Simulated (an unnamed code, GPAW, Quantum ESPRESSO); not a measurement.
# Monolayer T-SnO2: surface electronic structure, part 8 of 8

How far below the vacuum do the levels of monolayer T-SnO2 lie, and where along the normal do they sit? Spin–orbit coupling is left out of the bands unless a step names it.

unnamed code, Quantum ESPRESSO 7.5 and GPAW 26.7.0; DFT, LDA, plane-wave PAW, default files, scalar-relativistic (the session's first sound run).

So far. Step 4 (Bands by layer): The largest force component on a free atom is 0.017 eV/Å, so the atoms are at rest for these settings too.

**11. Cross-check between programs**

Same cell, functional and SCF mesh; potentials, basis and cutoffs are each program's own. Levels count from each run's own zero. The LCAO run uses a double-zeta polarised basis, which isn't converged: its levels can miss those of plane waves by tenths of an eV or more, filled ones included.

| quantity | unnamed code | QE | GPAW | GPAW LCAO |
| --- | --- | --- | --- | --- |
| ionisation potential, upper face (eV) | 8.46 | 8.47 | 8.47 | 8.45 |
| level at K (eV) | -3.66 | -3.67 | -3.67 | -3.79 |
| level at K (eV) | -2.64 | -2.64 | -2.65 | -2.69 |
| level at K (eV) | -0.12 | -0.12 | -0.12 | -0.12 |
| level at Γ (eV) | -1.34 | -1.33 | -1.35 | -1.32 |
| level at Γ (eV) | -0.87 | -0.87 | -0.86 | -0.95 |
| level at Γ (eV) | -0.71 | -0.71 | -0.72 | -0.64 |
| level at Γ (eV) | 2.52 | 2.52 | 2.52 | 2.57 |
| level at M (eV) | -3.20 | -3.20 | -3.21 | -3.29 |
| level at M (eV) | -1.11 | -1.10 | -1.12 | -1.08 |
| level at M (eV) | -0.41 | -0.40 | -0.40 | -0.45 |
| level at M (eV) | -0.16 | -0.17 | -0.16 | -0.19 |

**12. Other settings**

This step: DFT, LDA, plane-wave PAW, default files, scalar-relativistic; changed: basis.ecutwfc = "550 eV", scf.convergence.dr2_threshold = 0.0001 (unnamed code).

Other settings are tried.

input.yaml reads:

```yaml
crystal:
  lattice:
    - [3.2305756169, -3.0e-10, 0.0]
    - [-1.6152878082, 2.7977605532, 0.0]
    - [0.0, 0.0, 17.0316038511]
  atoms:
    - { symbol: O, position: [0.3333333333, 0.6666666667, 0.5563795061] }
    - { symbol: Sn, position: [0.0, 0.0, 0.5] }
    - { symbol: O, position: [0.6666666667, 0.3333333333, 0.4436204939] }
kpoints:
  mp_grid: { grid: [12, 12, 1] }
scf:
  occupations: { method: fermi_dirac, width: 0.02 }
  n_extra_bands: 8
  convergence: { dr2_threshold: 0.0001 }
hamiltonian:
  xc: lda
  pseudopotentials: { kind: paw }
output:
  forces: true
  write_potential: true
  volumetric_format: []
  dos:
    projected: true
    de: 0.05
    e_range: [-30, 12]
    method: { smearing: { sigma: 0.12, scheme: gaussian } }
basis:
  ecutwfc: "550 eV"
```

On the command line:

```bash
$ dft run input.yaml --threads 8 --pin off --max-ram 14336MiB --backend cpu --events-out ev --progress --plain --runs-dir out
```

Numbers of over 12 decimals in the logs are rounded to 6 here.

Log:

```text
Warning: scf.convergence.dr2_threshold = 1e-4 eV is looser than this run's default, which is 1e-7 eV or tighter. The error in the forces grows as the threshold's square root, so leave the key out unless less accurate forces are enough
[...]
Crystal: 3 atoms, lattice volume = 153.938 Å³
Basis set: ecut = 550 eV, 4493 PW (Γ)
Bands: 21, of which v1, the nominal top of the filled ones, is band 13 counted from 1 (12 counted from 0)
Symmetry: 12 space group operations
[...]
k-points: 19 of 144
[...]
SCF iter   1: F=—  HF=-6989.481156 eV  |F-HF|=—  |Δ(HF+E_count)|=         —  Δρ=9.03e-3  dr2=1.11e-1  ethr=1.77e-3  ⟨swp⟩=8.9  Hψ=2655  notcnv=0  defer=1
[...]
SCF iter   6: F=-6989.448804 eV  HF=-6989.448804 eV  |F-HF|=3.81e-8  |Δ(HF+E_count)|=   2.94e-6  Δρ=1.73e-5  dr2=2.57e-7  ethr=2.73e-8  ⟨swp⟩=18.2  Hψ=3932  notcnv=0
SCF 1 converged in 6 iterations: F = -6989.448804 eV  dr2 = 2.57e-7
[...]
SCF converged after 6 iterations
Free energy (F): -6989.448804 eV
[...]
Internal energy: -6989.448804 eV  (E = F + TS)
E sigma→0 (E₀):  -6989.448804 eV
Fermi energy:    -3.189043 eV
[...]
--- Forces (eV/Å), atoms counted from 1 ---
  atom   1  O      0.00000000     0.00000000     0.01501151
  atom   2  Sn     0.00000000     0.00000000     0.00000000
  atom   3  O     -0.00000000    -0.00000000    -0.01501151
  max |Σ_I F_I| component: 1.85e-17 eV/Å
--- Band table (eV; the first three rows and the last of 19) ---
  k-point 0: bands = [... 9 lower, -5.8178, -5.3486, -5.3486, -5.1884, -1.9531, 1.1950, 3.7176, 3.8799, ... 4 higher]
  k-point 1: bands = [... 9 lower, -6.0389, -5.5803, -5.2302, -4.9202, -1.5889, 1.4114, 3.8167, 4.0192, ... 4 higher]
  k-point 2: bands = [... 9 lower, -6.4599, -5.7326, -5.0811, -4.7467, -0.7685, 1.9177, 4.0530, 4.4368, ... 4 higher]
  k-point 18: bands = [... 9 lower, -8.1369, -7.1145, -4.5977, -4.5977, 1.8121, 4.9027, 6.1422, 6.1422, ... 4 higher]
```

Wall time 0.88 s (8 threads of INTEL XEON PLATINUM 8581C at 2.10GHz (Emerald Rapids), shared host); peak memory 0.62 GiB; 4.9 s of CPU time.

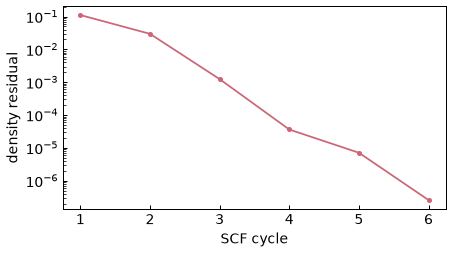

Residual by cycle in this run.

The run finished with changed settings (basis.ecutwfc = "550 eV" and scf.convergence.dr2_threshold = 0.0001); it serves as a test.

The two runs compared:

```csv
quantity,this run,sound run,difference
free energy (eV),-6989.4,-6989.4,-0.0249
energy at zero smearing (eV),-6989.4,-6989.4,-0.0249
Fermi energy (eV),-3.1890,-3.1906,0.00151
gap on the k-mesh (eV),2.5223,2.5207,0.00160
share of occupied states in no projected shell (of the occupied states in the window),0.0052,0.0051,1.0e-4
"ionisation potential, upper face (eV)",8.4632,8.4642,-1.0e-3
upper vacuum level less the lowest empty level (Kohn–Sham affinity) (eV),5.9409,5.9435,-0.00260
"ionisation potential, lower face (eV)",8.4632,8.4642,-1.0e-3
```

**13. What came out**

| Item | Value |
| --- | --- |
| ionisation potential | 8.46 eV |
| electron affinity (Kohn–Sham) | 5.94 eV |

The valence top of monolayer T-SnO2 lies 8.46 eV below the vacuum and the lowest empty level 5.94 eV. The gap on the path is indirect, from a point between K and Γ to Γ. The scalar-relativistic gap is 0.56 eV wider than in the crystal as given, the usual direction, since the bands that disperse along the stacking narrow in few sheets; relaxation of the sheet may add to it. At 21.2 eV the valence spectrum has its highest listed peaks within 10.8 eV at 0.1 eV (O 2p), 0.4 eV (O 2p), 1.3 eV (O 2p), 3.5 eV (O 2p) and 4.0 eV (O 2p). At 1486.7 eV the valence spectrum has its highest listed peaks within 13 eV at 0.1 eV (O 2p), 0.5 eV (Sn 4d), 3.5 eV (mixed, Sn 5p leading), 4.0 eV (mixed, Sn 5p leading) and 6.4 eV (Sn 5s), and the deeper Sn 4d line at 19.5 eV is higher still (without the spin–orbit splitting that a measurement shows). The shell named is the one with most of the intensity, cross sections included, not always the one with most states there. In the main run, from 1486.7 eV towards hard X-rays the Sn 5s share grows by 15 points, as its cross section falls more slowly with photon energy than those of the shells it gains on. The plane-wave programs agree on the ionisation potential, upper face to 0.01 eV. Over the 11 levels in this table, those of QE differ from the unnamed code's by 0.004 eV on average and 0.008 eV at most, matching each to the nearest level within 0.3 eV. Over the 11 levels in this table, those of GPAW differ from the unnamed code's by 0.008 eV on average and 0.016 eV at most, matching each to the nearest level within 0.3 eV. Over the 11 levels in this table, those of GPAW LCAO differ from the unnamed code's by 0.054 eV on average and 0.126 eV at most, matching each to the nearest level within 0.3 eV. The structure comes from a computed Materials Project entry, not from a measurement. The in-plane lattice is the parent's, not this functional's own, and band edges are sensitive to such strain. Semilocal functionals put filled localised shells such as Sn 4d too near the top of the filled states. Spin–orbit coupling is left out, which matters for the heavy atoms here. The affinity uses the Kohn–Sham gap, which is too small, so the true affinity is lower and the true ionisation potential usually higher.

[Logs are printed without paths, hosts, clocks, repeated set-up lines and the standing remarks that a program may print on its own settings, such as how far it seeks lower states.]

[Hosts, paths, dates, database ids (printed as entryN), source tags and the programs' standing remarks are cut or masked in the printed files.]

[Maps of the electrostatic potential energy from the unnamed code leave out the sawtooth potential of an applied field or a dipole correction, so their vacuum need not be flat; work functions include it.]
